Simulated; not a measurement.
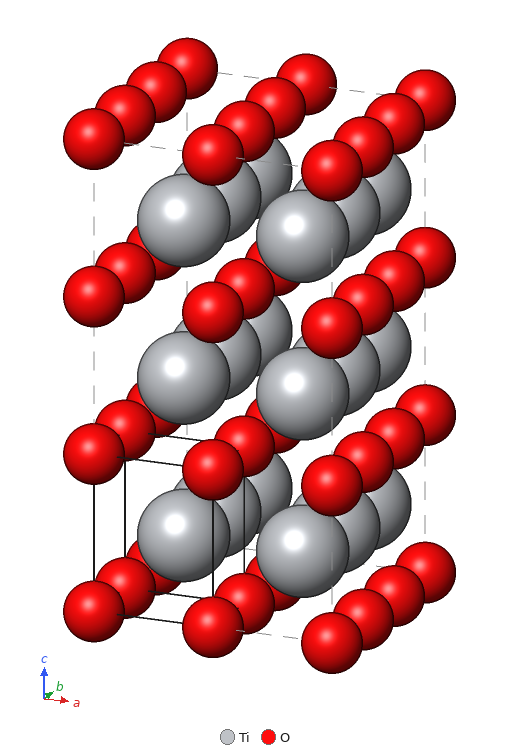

The figure gives a spheres-only picture of the atoms, viewed slightly off an axis. Solid lines give the conventional unit cell, repeated here 2×3×3 times. Cell: a = 2.804 Å, b = 2.804 Å, c = 2.819 Å, α = 90.00°, β = 90.00°, γ = 120.00°.

What structure is drawn here?

It has the composition TiO. The symmetry is that of P-6m2 (No. 187), on a primitive hexagonal lattice. In terms of structure types, this is tungsten carbide (WC) type. Cell content 1 Ti, 1 O; Z = 1. Each Ti atom is coordinated by eight Ti and six O (about 2.8 Å to Ti, 2.1 Å to O). Each O atom is coordinated by six Ti in a trigonal prismatic arrangement at about 2.1 Å.

The structure comes from a structure as deposited in the Crystallography Open Database. Earlier steps of the study may have refined or changed the cell and positions. It was set up as input for a calculation with the program.

Timing: the r2SCAN single point behind this (8 atoms in its input) was stopped at its time limit after 6.1 min of wall time on one thread of AMD EPYC (Zen 3), with a peak memory of 1.6 GiB. The host was shared, and the program was a development build.
